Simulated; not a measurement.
Geometry relaxation, with input and output: C₂H₄F₂Ge

The run: geometry relaxation of C₂H₄F₂Ge, SMILES FC=[CH][GeH2][F]. Method and program: RKS PBE-D4/def2-SVP.

The geometry: force-field start.

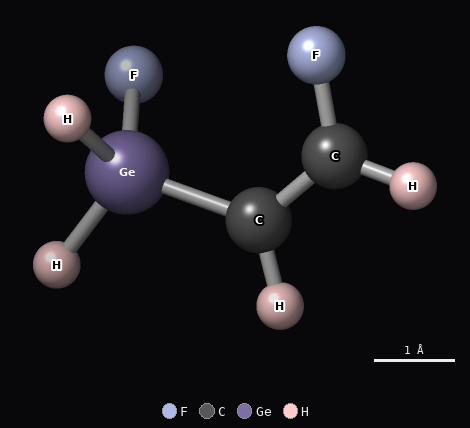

Figure 1. The starting structure (ball-and-stick view, seen at a tilt). Sticks mark near contacts.

## Input file
```yaml
crystal:
  periodic: [false, false, false]
  atoms:
    - {symbol: F, position_ang: [0.535500, 1.837700, 0.714900]}
    - {symbol: C, position_ang: [1.267200, 0.854500, 0.275000]}
    - {symbol: C, position_ang: [0.703700, -0.293900, -0.145200]}
    - {symbol: Ge, position_ang: [-1.094700, -0.563900, -0.141400]}
    - {symbol: F, position_ang: [-1.928100, 0.597900, -1.210000]}
    - {symbol: H, position_ang: [2.348400, 1.000000, 0.266900]}
    - {symbol: H, position_ang: [1.410100, -1.097300, -0.463100]}
    - {symbol: H, position_ang: [-1.439700, -1.986500, -0.658800]}
    - {symbol: H, position_ang: [-1.713900, -0.394600, 1.344700]}
basis:
  gaussian: {orbitals: def2-SVP}
hamiltonian: {xc: pbe, dispersion: d4}
relax: {f_tol: 0.03, max_steps: 200}
```

Run on 4 threads of Arm Neoverse V1, 23 GiB of memory available, shared host.

Launch command:
```bash
dft run in.yaml --threads 4 --pin off --events-out ev --progress --plain --max-ram 10444MiB
```

## Output
```
Functional definition: PBE
  name "PBE"
  cite "Perdew, Burke & Ernzerhof, Phys. Rev. Lett. 77, 3865 (1996) doi:10.1103/PhysRevLett.77.3865"
  parent pbe
  parameter kappa = 0.804
  parameter beta = 0.06672455060314922
  exchange = pbe_x(kappa = kappa, mu = beta*pi^2/3)
  correlation = pbe_c(beta = beta)
1195 factors; their error is unknown
mean field evaluation 1: about -64053.7212 eV, gradient 6.1e1 eV
mean field evaluation 2: about -64036.4444 eV, gradient 1.1e2 eV
mean field evaluation 4: about -64061.3548 eV, gradient 6.4e0 eV
mean field evaluation 8: about -64061.4443 eV, gradient 2.4e-1 eV
mean field evaluation 16: about -64061.3686 eV, gradient 9.2e-4 eV
mean field -64061.36856559 eV, -2354.2118724302 hartree, gradient 2.2e-5 eV, S^2 0.000000; 0 other end points of the search recorded, 0 dependent functions left out
the calculation of the forces begins
reference -64061.36859865 eV, -2354.2118736451 hartree; 33, 33 occupied and 75, 75 virtual orbitals, 1195 factors
relax step   1: F+E_penalty+E_count = -64061.54003161 eV  Δ(F+E_penalty+E_count) = +0.000e0 eV  max|allowed force component| = 3.162e0 eV/Å  Δτ_max = 0.0000 Å  (30 SCF iters, accepted)
these checks for a lower state are left out or cut short: starts, cluster_reference, orbital_swaps, neighbouring_geometries, increment
1195 factors; their error is unknown
mean field -64061.58971262 eV, -2354.2199994338 hartree, gradient 1.2e-5 eV, S^2 0.000000; 0 other end points of the search recorded, 0 dependent functions left out
[... from here on the field's lines of each further geometry are left out, up to the last ...]
relax step   2: F+E_penalty+E_count = -64061.75919305 eV  Δ(F+E_penalty+E_count) = -2.192e-1 eV  max|allowed force component| = 1.316e0 eV/Å  Δτ_max = 0.0935 Å  (30 SCF iters, accepted)
relax step   3: F+E_penalty+E_count = -64061.80315551 eV  Δ(F+E_penalty+E_count) = -4.396e-2 eV  max|allowed force component| = 4.099e-1 eV/Å  Δτ_max = 0.1159 Å  (30 SCF iters, accepted)
relax step   4: F+E_penalty+E_count = -64061.80550965 eV  Δ(F+E_penalty+E_count) = -2.354e-3 eV  max|allowed force component| = 3.483e-1 eV/Å  Δτ_max = 0.0119 Å  (32 SCF iters, accepted)
relax step   5: F+E_penalty+E_count = -64061.80116039 eV  Δ(F+E_penalty+E_count) = +4.349e-3 eV  max|allowed force component| = 4.488e-1 eV/Å  Δτ_max = 0.0681 Å  (29 SCF iters, rejected (line search))
relax step   6: F+E_penalty+E_count = -64061.81875714 eV  Δ(F+E_penalty+E_count) = -1.325e-2 eV  max|allowed force component| = 1.059e-1 eV/Å  Δτ_max = 0.0329 Å  (31 SCF iters, accepted)
relax step   7: F+E_penalty+E_count = -64061.82173895 eV  Δ(F+E_penalty+E_count) = -2.982e-3 eV  max|allowed force component| = 3.743e-2 eV/Å  Δτ_max = 0.0526 Å  (30 SCF iters, accepted)
relax step   8: F+E_penalty+E_count = -64061.82491666 eV  Δ(F+E_penalty+E_count) = -3.178e-3 eV  max|allowed force component| = 1.574e-1 eV/Å  Δτ_max = 0.1086 Å  (29 SCF iters, accepted)
relax step   9: F+E_penalty+E_count = -64061.82627767 eV  Δ(F+E_penalty+E_count) = -1.361e-3 eV  max|allowed force component| = 1.351e-1 eV/Å  Δτ_max = 0.0305 Å  (31 SCF iters, accepted)
relax step  10: F+E_penalty+E_count = -64061.82742996 eV  Δ(F+E_penalty+E_count) = -1.152e-3 eV  max|allowed force component| = 1.026e-1 eV/Å  Δτ_max = 0.0294 Å  (31 SCF iters, accepted)
relax step  11: F+E_penalty+E_count = -64061.82856648 eV  Δ(F+E_penalty+E_count) = -1.137e-3 eV  max|allowed force component| = 2.843e-2 eV/Å  Δτ_max = 0.0405 Å  (31 SCF iters, accepted)
relax step  12: F+E_penalty+E_count = -64061.82907080 eV  Δ(F+E_penalty+E_count) = -5.043e-4 eV  max|allowed force component| = 5.573e-2 eV/Å  Δτ_max = 0.0845 Å  (30 SCF iters, accepted)
relax step  13: F+E_penalty+E_count = -64061.82897638 eV  Δ(F+E_penalty+E_count) = +9.442e-5 eV  max|allowed force component| = 7.386e-2 eV/Å  Δτ_max = 0.0159 Å  (31 SCF iters, rejected (line search))
the calculation of the forces begins
reference -64061.66273214 eV, -2354.2226828514 hartree; 33, 33 occupied and 75, 75 virtual orbitals, 1195 factors
relax step  14: F+E_penalty+E_count = -64061.82941184 eV  Δ(F+E_penalty+E_count) = -3.410e-4 eV  max|allowed force component| = 1.502e-2 eV/Å  Δτ_max = 0.0080 Å  (32 SCF iters, accepted)
1195 factors; their error is unknown
mean field evaluation 128: about -64061.6627 eV, gradient 5.4e-3 eV
```

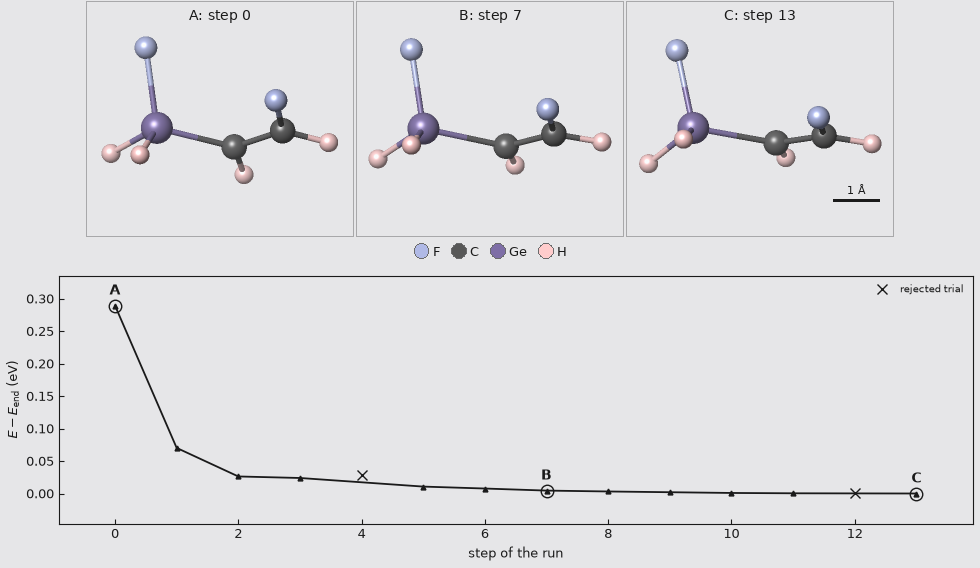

Figure 2. Frames of the relaxation (ball-and-stick view, seen at a tilt) above the curves, on which the letters mark them (the first geometry is step 0 here and step 1 in the log).

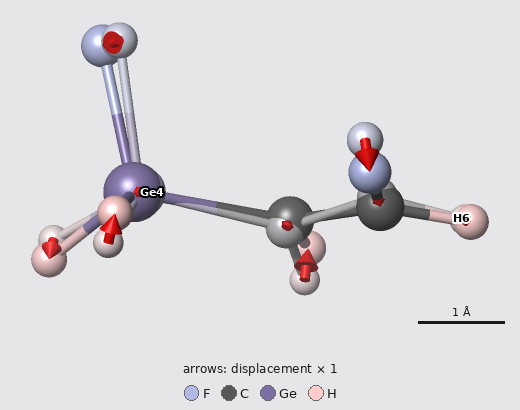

Figure 3. Start (faint) and end (solid) with the displacements as red arrows, at true length (ball-and-stick view, seen at a tilt). The two geometries are laid on each other by the best rigid fit. The energy falls by 0.289 eV in 13 geometry steps. Largest force component: 3.2 eV/Å at the start, 0.015 eV/Å at the end. The line search rejected the trial steps at points 4, 12 (counted from 0) and went back. F1 moves most after the best rigid fit: 0.42 Å. Largest moves by element: F 0.42 Å, H 0.41 Å, C 0.12 Å, Ge 0.08 Å. Distances before and after: C3–Ge4 1.819 → 1.940 Å, Ge4–H9 1.619 → 1.546 Å, F1–C2 1.302 → 1.343 Å, Ge4–F5 1.785 → 1.767 Å. Among the angles that change: F1–C2–H6 117.3° → 111.5°, H8–Ge4–H9 108.5° → 113.5°, C3–C2–H6 121.7° → 125.8°. (Atoms are counted from 1 in the order of the input.)

```
mean field -64061.66269903 eV, -2354.2226816348 hartree, gradient 1.5e-5 eV, S^2 0.000000; 1 other end points of the search recorded, 0 dependent functions left out
the calculation of the forces begins
reference -64061.66273214 eV, -2354.2226828514 hartree; 33, 33 occupied and 75, 75 virtual orbitals, 1195 factors
Total energy: -64061.82944494 eV, -2354.2288094340 hartree
Atom 0 at     0.647855     1.701263     1.093464 Å, force     0.011235    -0.009063    -0.005410 eV/Å
Atom 1 at     1.326360     0.802846     0.361195 Å, force    -0.009757     0.000351    -0.005285 eV/Å
Atom 2 at     0.731919    -0.240214    -0.238734 Å, force     0.015021     0.011522     0.001645 eV/Å
Atom 3 at    -1.173191    -0.586838    -0.119218 Å, force    -0.010340    -0.000855    -0.007923 eV/Å
Atom 4 at    -1.976587     0.297038    -1.421593 Å, force     0.007616    -0.007672     0.009138 eV/Å
Atom 5 at     2.404696     1.042583     0.323394 Å, force    -0.006819    -0.002788     0.003639 eV/Å
Atom 6 at     1.380204    -0.910060    -0.825416 Å, force    -0.006720     0.004762     0.004469 eV/Å
Atom 7 at    -1.461332    -2.084954    -0.389354 Å, force     0.000657     0.004069     0.000793 eV/Å
Atom 8 at    -1.791423    -0.067762     1.199263 Å, force    -0.000894    -0.000325    -0.001067 eV/Å
Dipole moment:     0.472652    -0.249219     0.204658 e Å
```

## Trajectory as extended XYZ (Å, eV, eV/Å), 12 of the 14 frames kept, from step=1 to step=14
```
9
Properties=species:S:1:pos:R:3:forces:R:3 step=1 energy=-64061.54003
F     0.5355    1.8377    0.7149   -0.4854   1.4499   0.5263
C     1.2672    0.8545    0.2750    0.1867  -1.7915  -0.6521
C     0.7037   -0.2939   -0.1452    2.8621   0.0899  -0.1985
Ge   -1.0947   -0.5639   -0.1414   -3.1620  -0.4650   0.7786
F    -1.9281    0.5979   -1.2100    0.2551  -0.2911   0.3140
H     2.3484    1.0000    0.2669    0.4471   0.5063   0.2092
H     1.4101   -1.0973   -0.4631   -0.3204   0.3625   0.0153
H    -1.4397   -1.9865   -0.6588   -0.0287   0.0685  -0.1033
H    -1.7139   -0.3946    1.3447    0.2457   0.0704  -0.8895
9
Properties=species:S:1:pos:R:3:forces:R:3 step=2 energy=-64061.75919
F     0.5693    1.8743    0.7026   -0.1650   0.5967   0.3945
C     1.2957    0.8499    0.2913    0.0361  -0.9781  -0.5426
C     0.7307   -0.2961   -0.1388    1.2297   0.1109  -0.0561
Ge   -1.1269   -0.6173   -0.1019   -1.3161   0.0604  -0.0372
F    -1.9415    0.5509   -1.1605    0.1105  -0.1159   0.0257
H     2.3849    1.0174    0.3052    0.0667   0.2919   0.0771
H     1.4291   -1.0631   -0.5285   -0.1423   0.0996   0.1544
H    -1.4807   -2.0155   -0.6760    0.0696   0.0213   0.0565
H    -1.7722   -0.3466    1.2895    0.1108  -0.0867  -0.0722
9
Properties=species:S:1:pos:R:3:forces:R:3 step=3 energy=-64061.80316
F     0.6000    1.8561    0.8129    0.1388  -0.0145  -0.2317
C     1.3129    0.8579    0.2605   -0.1255  -0.4099   0.3338
C     0.7438   -0.2952   -0.1391    0.2154   0.2200  -0.0040
Ge   -1.1675   -0.6136   -0.0978   -0.0858   0.0594  -0.2565
F    -1.9474    0.5202   -1.2117    0.0725  -0.0553   0.0793
H     2.4026    1.0570    0.2552   -0.1266   0.1534  -0.0277
H     1.4325   -1.0698   -0.5149   -0.0640   0.0398  -0.1009
H    -1.4910   -2.0211   -0.6596    0.0342  -0.0180   0.0536
H    -1.7975   -0.3376    1.2775   -0.0590   0.0251   0.1540
9
Properties=species:S:1:pos:R:3:forces:R:3 step=5 energy=-64061.80116 accepted=F
F     0.6013    1.8636    0.8002    0.1650  -0.3377   0.0325
C     1.3195    0.8241    0.3207   -0.0623   0.3731  -0.4488
C     0.7459   -0.3041   -0.1312   -0.0275   0.0722   0.1791
Ge   -1.1808   -0.6095   -0.1017    0.2238   0.0328  -0.0887
F    -1.9300    0.5284   -1.2272    0.0066  -0.0541   0.0602
H     2.3972    1.0831    0.2294   -0.1967  -0.1157   0.2237
H     1.4265   -1.0641   -0.5466   -0.0346  -0.0192  -0.0019
H    -1.4860   -2.0275   -0.6439   -0.0204  -0.0041  -0.0034
H    -1.8051   -0.3401    1.2833   -0.0538   0.0526   0.0473
9
Properties=species:S:1:pos:R:3:forces:R:3 step=6 energy=-64061.81876
F     0.6008    1.8586    0.7955    0.0327  -0.0653  -0.0267
C     1.3139    0.8393    0.2868    0.0331   0.0046   0.0077
C     0.7450   -0.2989   -0.1408    0.0837   0.0361  -0.0014
Ge   -1.1709   -0.6106   -0.1023    0.0005   0.0225  -0.0325
F    -1.9412    0.5235   -1.2154    0.0087  -0.0195   0.0085
H     2.3984    1.0664    0.2661   -0.1059   0.0011   0.0231
H     1.4279   -1.0641   -0.5453   -0.0521   0.0119  -0.0084
H    -1.4845   -2.0275   -0.6445    0.0017  -0.0052   0.0145
H    -1.8008   -0.3328    1.2828   -0.0024   0.0138   0.0152
9
Properties=species:S:1:pos:R:3:forces:R:3 step=7 energy=-64061.82174
F     0.5994    1.8350    0.8341    0.0007  -0.0064   0.0174
C     1.3148    0.8335    0.2975   -0.0231  -0.0075   0.0122
C     0.7472   -0.2956   -0.1519   -0.0029   0.0159  -0.0374
Ge   -1.1682   -0.6076   -0.1024   -0.0017   0.0045   0.0041
F    -1.9376    0.4948   -1.2458   -0.0121   0.0088  -0.0131
H     2.3940    1.0678    0.2779    0.0137   0.0152   0.0047
H     1.4201   -1.0458   -0.5940    0.0110  -0.0315  -0.0009
H    -1.4855   -2.0368   -0.6095    0.0069  -0.0038   0.0208
H    -1.7956   -0.2914    1.2771    0.0076   0.0048  -0.0078
9
Properties=species:S:1:pos:R:3:forces:R:3 step=8 energy=-64061.82492
F     0.5981    1.7814    0.9285    0.0311  -0.0533  -0.0189
C     1.3162    0.8200    0.3210   -0.1574  -0.0089   0.0355
C     0.7502   -0.2854   -0.1864   -0.0604   0.0396  -0.0600
Ge   -1.1654   -0.5969   -0.1124   -0.0391  -0.0265   0.0600
F    -1.9469    0.4363   -1.3147    0.0200  -0.0414   0.0236
H     2.3878    1.0696    0.3035    0.1487   0.0236  -0.0075
H     1.4080   -1.0098   -0.6909    0.0347   0.0088   0.0279
H    -1.4823   -2.0610   -0.5222    0.0069   0.0658   0.0044
H    -1.7772   -0.2002    1.2566    0.0153  -0.0077  -0.0649
9
Properties=species:S:1:pos:R:3:forces:R:3 step=9 energy=-64061.82628
F     0.6030    1.7689    0.9545    0.0427  -0.0764  -0.0338
C     1.3180    0.8170    0.3270   -0.1351   0.0136   0.0315
C     0.7490   -0.2781   -0.1999   -0.0285   0.0209  -0.0181
Ge   -1.1650   -0.5954   -0.1103   -0.0385  -0.0372   0.0248
F    -1.9520    0.4105   -1.3302    0.0019  -0.0018  -0.0014
H     2.3908    1.0669    0.3109    0.1087   0.0109  -0.0113
H     1.4064   -0.9973   -0.7146    0.0049   0.0379   0.0361
H    -1.4819   -2.0632   -0.5040    0.0156   0.0474   0.0242
H    -1.7799   -0.1753    1.2497    0.0283  -0.0154  -0.0519
9
Properties=species:S:1:pos:R:3:forces:R:3 step=10 energy=-64061.82743
F     0.6159    1.7589    0.9789    0.0012  -0.0255  -0.0055
C     1.3205    0.8141    0.3326   -0.1026   0.0415   0.0489
C     0.7434   -0.2701   -0.2063   -0.0034  -0.0056  -0.0344
Ge   -1.1683   -0.5947   -0.1132   -0.0095  -0.0297   0.0411
F    -1.9604    0.3884   -1.3467   -0.0092   0.0151  -0.0229
H     2.3945    1.0612    0.3144    0.0967  -0.0107  -0.0229
H     1.4023   -0.9789   -0.7317    0.0027   0.0008   0.0101
H    -1.4780   -2.0681   -0.4849    0.0102   0.0249   0.0160
H    -1.7814   -0.1569    1.2400    0.0139  -0.0109  -0.0303
9
Properties=species:S:1:pos:R:3:forces:R:3 step=12 energy=-64061.82907
F     0.6469    1.7073    1.0884    0.0397  -0.0557  -0.0310
C     1.3262    0.8034    0.3616   -0.0330  -0.0071  -0.0228
C     0.7321   -0.2425   -0.2361    0.0518   0.0489   0.0058
Ge   -1.1739   -0.5872   -0.1191   -0.0278   0.0079  -0.0399
F    -1.9787    0.3012   -1.4202    0.0337  -0.0319   0.0490
H     2.4056    1.0412    0.3226   -0.0292   0.0020   0.0143
H     1.3832   -0.9122   -0.8221   -0.0355   0.0215   0.0315
H    -1.4617   -2.0851   -0.3942   -0.0003   0.0152   0.0032
H    -1.7912   -0.0722    1.2020    0.0007  -0.0007  -0.0101
9
Properties=species:S:1:pos:R:3:forces:R:3 step=13 energy=-64061.82898 accepted=F
F     0.6528    1.6999    1.1012    0.0129  -0.0089  -0.0507
C     1.3263    0.8067    0.3572   -0.0030  -0.0532   0.0739
C     0.7301   -0.2361   -0.2422    0.0341   0.0248  -0.0001
Ge   -1.1739   -0.5869   -0.1199   -0.0281   0.0122  -0.0281
F    -1.9803    0.2920   -1.4253    0.0199  -0.0218   0.0303
H     2.4070    1.0378    0.3263   -0.0199   0.0167  -0.0189
H     1.3804   -0.9073   -0.8262   -0.0240   0.0202  -0.0028
H    -1.4602   -2.0866   -0.3853    0.0050   0.0100   0.0013
H    -1.7937   -0.0656    1.1973    0.0032  -0.0001  -0.0048
9
Properties=species:S:1:pos:R:3:forces:R:3 step=14 energy=-64061.82941
F     0.6479    1.7013    1.0935    0.0112  -0.0091  -0.0054
C     1.3264    0.8028    0.3612   -0.0098   0.0004  -0.0053
C     0.7319   -0.2402   -0.2387    0.0150   0.0115   0.0016
Ge   -1.1732   -0.5868   -0.1192   -0.0103  -0.0009  -0.0079
F    -1.9766    0.2970   -1.4216    0.0076  -0.0077   0.0091
H     2.4047    1.0426    0.3234   -0.0068  -0.0028   0.0036
H     1.3802   -0.9101   -0.8254   -0.0067   0.0048   0.0045
H    -1.4613   -2.0850   -0.3894    0.0007   0.0041   0.0008
H    -1.7914   -0.0678    1.1993   -0.0009  -0.0003  -0.0011
```

## Summary

```json
{"quantity": "outcome", "value": "converged"}
{"quantity": "total energy", "value": "−64061.8294 eV"}
{"quantity": "mean-field energy", "value": "−64061.6627 eV"}
{"quantity": "dispersion energy", "value": "−0.1667 eV"}
{"quantity": "SCF solution under orbital rotations", "value": "stable"}
{"quantity": "largest force (length of the vector) at the end", "value": "0.019 eV/Å"}
{"quantity": "dipole moment", "value": "2.75 D"}
{"quantity": "wall time", "value": "16 s (CPU time 57 s)"}
{"quantity": "peak memory", "value": "0.16 GiB"}
```
